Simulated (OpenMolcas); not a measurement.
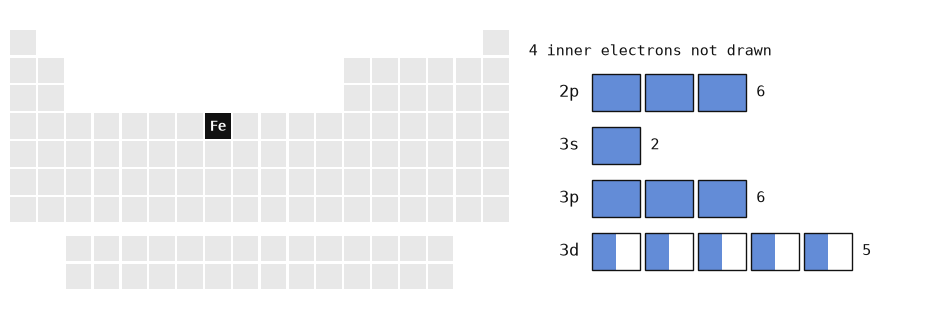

Left, the place of iron in the periodic table; right, the outer shells of the leading configuration of the lowest level: a box for each of the 2l + 1 orbitals, shaded by the share of the shell that is filled, with the electron count at the right.

# Multiconfigurational calculation for Fe³⁺ (part 1 of 2)

Fe³⁺, among 6 point charges of −2.2 e at 2.18 Å, trigonal antiprism (D3d), axial distortion 1.1, whose field is part of the energies. Computed at this level: state-averaged CASSCF, active space 5 electrons in the shell 3d, basis ANO-RCC-VDZP, DKH2 scalar Hamiltonian, spin-orbit coupling by RASSI with atomic mean-field integrals (OpenMolcas).

**Input file**
```
&GATEWAY
Coord
1

Fe 0.0 0.0 0.0
Basis=ANO-RCC-VDZP
Group=XYZ
NoMove
AngMom=0.0 0.0 0.0
AMFI
XField
3 Angstrom 0
0.000000 1.891902 1.083100 -2.200000
1.638435 -0.945951 1.083100 -2.200000
1.638435 0.945951 -1.083100 -2.200000
&SEWARD
&RASSCF
FileOrb=start.orb
Symmetry=1
Spin=6
nActEl=5 0 0
Inactive=3 6
Ras2=5 0
CIRoot=1 1 1
SDav=1
CIMx=300
Iter=120 100
PrWF=0.3
OrbListing=Nothing
MaxOrb=0
>>> COPY $Project.JobIph JOB001
&RASSCF
FileOrb=start.orb
Symmetry=1
Spin=4
nActEl=5 0 0
Inactive=3 6
Ras2=5 0
CIRoot=24 24 1
SDav=24
CIMx=300
Iter=120 100
PrWF=0.3
OrbListing=Nothing
MaxOrb=0
>>> COPY $Project.JobIph JOB002
&RASSCF
FileOrb=start.orb
Symmetry=1
Spin=2
nActEl=5 0 0
Inactive=3 6
Ras2=5 0
CIRoot=75 75 1
SDav=75
CIMx=300
Iter=120 100
PrWF=0.3
OrbListing=Nothing
MaxOrb=0
>>> COPY $Project.JobIph JOB003
&RASSI
NrOfJobIphs=3 1 24 75
1
1 2 3 4 5 6 7 8 9 10 11 12 13 14 15 16 17 18 19 20 21 22 23 24
1 2 3 4 5 6 7 8 9 10 11 12 13 14 15 16 17 18 19 20 21 22 23 24 25 26 27
28 29 30 31 32 33 34 35 36 37 38 39 40 41 42 43 44 45 46 47 48 49 50 51
52 53 54 55 56 57 58 59 60 61 62 63 64 65 66 67 68 69 70 71 72 73 74 75
IphNames
JOB001
JOB002
JOB003
EJob
SpinOrbit
DIPRint=1.0
SOCoupling=1000.0
Subsets=2
Property=9
'ANGMOM' 1 'ANGMOM' 2 'ANGMOM' 3 'MLTPL  1' 1 'MLTPL  1' 2 'MLTPL  1' 3
'AMFI' 1 'AMFI' 2 'AMFI' 3
SOProperty=3
'ANGMOM' 1 'ANGMOM' 2 'ANGMOM' 3
```

The file start.orb holds starting orbitals from an earlier step. A driver script formed the levels outside the program, from RASSI's spin-orbit matrix and the active-space energies, averaged over the components of each term or state.

Hardware: 1 thread of Arm Neoverse V1, 24 GiB of memory available, shared host.

Command:
```bash
OMP_NUM_THREADS=1 MOLCAS_MEM=1689 MOLCAS_PROJECT=a pymolcas a.inp > a.log  # once for each step of the input, in one work folder
```

**The program's output (extracts)**
```
--- SEWARD ---
Basis set label: FE.ANO-RCC...5S4P2D1F.

      Electronic valence basis set:
      ------------------
      Associated Effective Charge  26.000000 au
      Associated Actual Charge     26.000000 au
      Nuclear Model: Point charge

      Shell  nPrim  nBasis  Cartesian Spherical Contaminant
         s      21       5        X
         p      15       4        X
         d      10       2                 X
         f       6       1                 X
                  Relativistic Douglas-Kroll-Hess integrals:
                    - DKH order of Hamiltonian: 2
                    - DKH order of Properties : 0
                  Atomic mean-field integrals
--- RASSCF ---
Wave function specifications:
      -----------------------------

      Number of closed shell electrons          18
      Number of electrons in active shells       5
      Max number of holes in RAS1 space          0
      Max nr of electrons in RAS3 space          0
      Number of inactive orbitals                9
      Number of active orbitals                  5
      Number of secondary orbitals              20
      Spin quantum number                      2.5
      State symmetry                             1
Orbital specifications:
      -----------------------

      Symmetry species                           1   2
                                                ag  au
      Frozen orbitals                            0   0
      Inactive orbitals                          3   6
      Active orbitals                            5   0
      RAS1 orbitals                              0   0
      RAS2 orbitals                              5   0
      RAS3 orbitals                              0   0
      Secondary orbitals                         7  13
      Deleted orbitals                           0   0
      Number of basis functions                 15  19
      Number of CSFs                             1
      Number of root(s) required                 1
      Iter CI   SX   CI       RASSCF       Energy    max ROT     max BLB   max BLB  Level Ln srch  Step   QN
          iter iter root      energy       change     param      element    value   shift minimum  type update
 Nr of preliminary CI iterations:   1
      Total energies have been shifted. Add                -1000.00 au
        1   1    7    1  -278.80686137    0.00E+00  -1.84E-01*   5  11 2 -3.87E-01*  0.03   0.00    SX    NO
        2   1    7    1  -279.05774127   -2.51E-01* -5.35E-02    6  12 2  2.78E-01*  0.41   0.00    SX    NO
        3   1    7    1  -279.08834595   -3.06E-02* -2.33E-02    5  11 2 -6.51E-02*  0.26   0.00    SX    NO
        4   1    6    1  -279.09171357   -3.37E-03* -9.78E-03    6  12 2  3.55E-02*  0.32   0.00    SX    NO
        5   1    6    1  -279.09237227   -6.59E-04*  2.86E-03    5  11 2 -1.36E-02*  0.29   0.71    QN   YES
        6   1    5    1  -279.09251072   -1.38E-04* -7.18E-05    6   9 2 -1.33E-04*  0.30   1.01    QN   YES
        7   1    4    1  -279.09251076   -3.99E-08*  2.20E-05    6  12 2  4.37E-05   0.30   1.23    QN   YES
        8   1    3    1  -279.09251076   -1.91E-09  -1.50E-06    6  13 1 -1.88E-06   0.30   1.02    QN   YES
      Convergence after  8 iterations
        9   1    3    1  -279.09251076   -6.59E-12  -1.50E-06    5  11 2 -4.21E-07   0.30   1.02    QN   YES
      Natural orbitals and occupation numbers for root  1
      sym 1:   1.000000   1.000000   1.000000   1.000000   1.000000
::    RASSCF root number  1 Total energy:  -1279.09251076
--- RASSCF ---
Wave function specifications:
      -----------------------------

      Number of closed shell electrons          18
      Number of electrons in active shells       5
      Max number of holes in RAS1 space          0
      Max nr of electrons in RAS3 space          0
      Number of inactive orbitals                9
      Number of active orbitals                  5
      Number of secondary orbitals              20
      Spin quantum number                      1.5
      State symmetry                             1
Orbital specifications:
      -----------------------

      Symmetry species                           1   2
                                                ag  au
      Frozen orbitals                            0   0
      Inactive orbitals                          3   6
      Active orbitals                            5   0
      RAS1 orbitals                              0   0
      RAS2 orbitals                              5   0
      RAS3 orbitals                              0   0
      Secondary orbitals                         7  13
      Deleted orbitals                           0   0
      Number of basis functions                 15  19
      Number of CSFs                            24
      Number of root(s) required                24
      Iter CI   SX   CI       RASSCF       Energy    max ROT     max BLB   max BLB  Level Ln srch  Step   QN
          iter iter root      energy       change     param      element    value   shift minimum  type update
 Nr of preliminary CI iterations:   1
      Total energies have been shifted. Add                -1000.00 au
        1   1    6    0  -278.87564264    0.00E+00   1.49E-02    8  15 1 -2.38E-02*  0.30   0.00    SX    NO
        2   1    6    0  -278.87698651   -1.34E-03* -3.13E-03    5  10 2 -2.08E-02*  0.27   0.00    SX    NO
        3   1    6    0  -278.87713301   -1.46E-04* -2.17E-03    4  12 2  4.88E-03*  0.28   0.00    SX    NO
        4   1    6    0  -278.87715718   -2.42E-05* -7.76E-04    5  10 2 -3.05E-03*  0.28   0.00    SX    NO
        5   1    6    0  -278.87716164   -4.46E-06* -2.68E-04    4  12 2  1.16E-03*  0.28   0.70    QN   YES
        6   1    4    0  -278.87716272   -1.08E-06* -8.13E-06    6  11 2 -2.40E-05   0.28   1.00    QN   YES
        7   1    3    0  -278.87716272   -8.11E-10   2.59E-06    6  11 2 -6.31E-06   0.28   1.27    QN   YES
      Convergence after  7 iterations
        8   1    3    0  -278.87716272   -4.14E-11   2.59E-06    4  12 2  2.52E-07   0.28   1.27    QN   YES
      Natural orbitals and occupation numbers for root  1
      sym 1:   1.115393   0.878054   1.493957   0.511249   1.001348
      Natural orbitals and occupation numbers for root  2
      sym 1:   1.102480   0.502849   1.492826   0.897520   1.004325
      Natural orbitals and occupation numbers for root  3
      sym 1:   1.307865   0.692135   1.000000   0.692135   1.307865
::    RASSCF root number  1 Total energy:  -1278.92723425
::    RASSCF root number  2 Total energy:  -1278.92723425
::    RASSCF root number  3 Total energy:  -1278.92661904
::    RASSCF root number  4 Total energy:  -1278.92412130
::    RASSCF root number  5 Total energy:  -1278.92412130
::    RASSCF root number  6 Total energy:  -1278.92375145
::    RASSCF root number  7 Total energy:  -1278.92294758
::    RASSCF root number  8 Total energy:  -1278.92251950
::    RASSCF root number  9 Total energy:  -1278.92251950
::    RASSCF root number 10 Total energy:  -1278.89773478
::    RASSCF root number 11 Total energy:  -1278.89773478
::    RASSCF root number 12 Total energy:  -1278.89174002
::    RASSCF root number 13 Total energy:  -1278.88578922
::    RASSCF root number 14 Total energy:  -1278.88578922
::    RASSCF root number 15 Total energy:  -1278.88165421
::    RASSCF root number 16 Total energy:  -1278.87638651
::    RASSCF root number 17 Total energy:  -1278.87638651
::    RASSCF root number 18 Total energy:  -1278.80942269
::    RASSCF root number 19 Total energy:  -1278.80730133
::    RASSCF root number 20 Total energy:  -1278.80730133
::    RASSCF root number 21 Total energy:  -1278.80457016
::    RASSCF root number 22 Total energy:  -1278.80394551
::    RASSCF root number 23 Total energy:  -1278.80254042
::    RASSCF root number 24 Total energy:  -1278.80254042
--- RASSCF ---
Wave function specifications:
      -----------------------------

      Number of closed shell electrons          18
      Number of electrons in active shells       5
      Max number of holes in RAS1 space          0
      Max nr of electrons in RAS3 space          0
      Number of inactive orbitals                9
      Number of active orbitals                  5
      Number of secondary orbitals              20
      Spin quantum number                      0.5
      State symmetry                             1
Orbital specifications:
      -----------------------

      Symmetry species                           1   2
                                                ag  au
      Frozen orbitals                            0   0
      Inactive orbitals                          3   6
      Active orbitals                            5   0
      RAS1 orbitals                              0   0
      RAS2 orbitals                              5   0
      RAS3 orbitals                              0   0
      Secondary orbitals                         7  13
      Deleted orbitals                           0   0
      Number of basis functions                 15  19
      Number of CSFs                            75
      Number of root(s) required                75
      Iter CI   SX   CI       RASSCF       Energy    max ROT     max BLB   max BLB  Level Ln srch  Step   QN
          iter iter root      energy       change     param      element    value   shift minimum  type update
 Nr of preliminary CI iterations:   1
      Total energies have been shifted. Add                -1000.00 au
        1   1    6    0  -278.74887019    0.00E+00   8.79E-03    6  13 1 -1.35E-02*  0.28   0.00    SX    NO
        2   1    6    0  -278.74935524   -4.85E-04* -2.03E-03    6  11 2 -1.28E-02*  0.26   0.00    SX    NO
        3   1    6    0  -278.74941120   -5.60E-05* -1.35E-03    4  12 2  3.20E-03*  0.27   0.00    SX    NO
        4   1    6    0  -278.74942098   -9.78E-06* -5.14E-04    6  11 2 -1.98E-03*  0.26   0.00    SX    NO
        5   1    5    0  -278.74942290   -1.92E-06* -1.75E-04    4  12 2  7.89E-04*  0.27   0.69    QN   YES
        6   1    4    0  -278.74942339   -4.92E-07* -5.35E-06    5  10 2 -1.46E-05   0.27   1.00    QN   YES
        7   1    3    0  -278.74942339   -2.94E-10   2.11E-06    5  10 2 -3.73E-06   0.27   1.29    QN   YES
      Convergence after  7 iterations
        8   1    3    0  -278.74942339   -1.55E-11   2.11E-06    4  12 2  2.25E-07   0.27   1.29    QN   YES
      Natural orbitals and occupation numbers for root  1
      sym 1:   0.578675   0.578674   1.020217   1.411217   1.411217
      Natural orbitals and occupation numbers for root  2
      sym 1:   0.602710   0.594254   1.420274   1.359293   1.023469
      Natural orbitals and occupation numbers for root  3
      sym 1:   0.612852   0.583770   1.424849   1.025754   1.352774
::    RASSCF root number  1 Total energy:  -1278.85519919
::    RASSCF root number  2 Total energy:  -1278.85512699
::    RASSCF root number  3 Total energy:  -1278.85512699
::    RASSCF root number  4 Total energy:  -1278.85396052
::    RASSCF root number  5 Total energy:  -1278.85332518
::    RASSCF root number  6 Total energy:  -1278.85332517
::    RASSCF root number  7 Total energy:  -1278.85277656
::    RASSCF root number  8 Total energy:  -1278.85277656
::    RASSCF root number  9 Total energy:  -1278.85210746
::    RASSCF root number 10 Total energy:  -1278.85198519
::    RASSCF root number 11 Total energy:  -1278.85194539
::    RASSCF root number 12 Total energy:  -1278.85194539
::    RASSCF root number 13 Total energy:  -1278.85047505
::    RASSCF root number 14 Total energy:  -1278.82692149
::    RASSCF root number 15 Total energy:  -1278.82692149
::    RASSCF root number 16 Total energy:  -1278.82682529
::    RASSCF root number 17 Total energy:  -1278.82178212
::    RASSCF root number 18 Total energy:  -1278.82178212
::    RASSCF root number 19 Total energy:  -1278.81475173
::    RASSCF root number 20 Total energy:  -1278.81335475
::    RASSCF root number 21 Total energy:  -1278.81247022
::    RASSCF root number 22 Total energy:  -1278.81247022
::    RASSCF root number 23 Total energy:  -1278.81055591
::    RASSCF root number 24 Total energy:  -1278.80789091
::    RASSCF root number 25 Total energy:  -1278.80789090
::    RASSCF root number 26 Total energy:  -1278.80288162
::    RASSCF root number 27 Total energy:  -1278.80288161
::    RASSCF root number 28 Total energy:  -1278.80183723
::    RASSCF root number 29 Total energy:  -1278.79817703
::    RASSCF root number 30 Total energy:  -1278.79817703
```

(Continued in part 2.) Outcome of the run: converged.

Timing: the OpenMolcas run behind this took 26 s of wall time on one thread of Arm Neoverse V1. The machine was shared with other jobs, which can slow a run.
